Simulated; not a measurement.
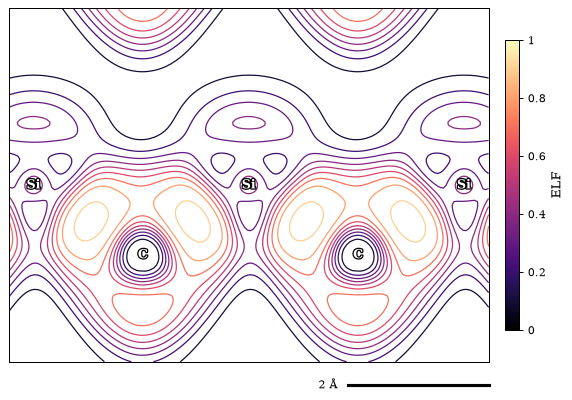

Figure. SiC. ELF on the (11̄0) plane of the conventional cell.

Space group P1; not relaxed (largest force 1.8 eV/Å); PAW files of the earlier set (soft_1).

Method: DFT LDA, scalar-relativistic, plane waves, PAW.

**Read the bonding off the picture.**

The section cuts through Si and C sites. Si–C (1.81 Å): the ELF peaks at about 0.95 between the atoms, as expected for localised, covalent bonding. Si–C (1.85 Å): the ELF peaks at about 0.95 between the atoms; localised, covalent bonding.

Cost: the LDA single point behind this (2 atoms in its input) took 14 s on one thread of Intel Xeon 6975P-C (Granite Rapids), with a peak memory of 0.57 GiB. The host was shared, so the time is rough. The program was a development build.
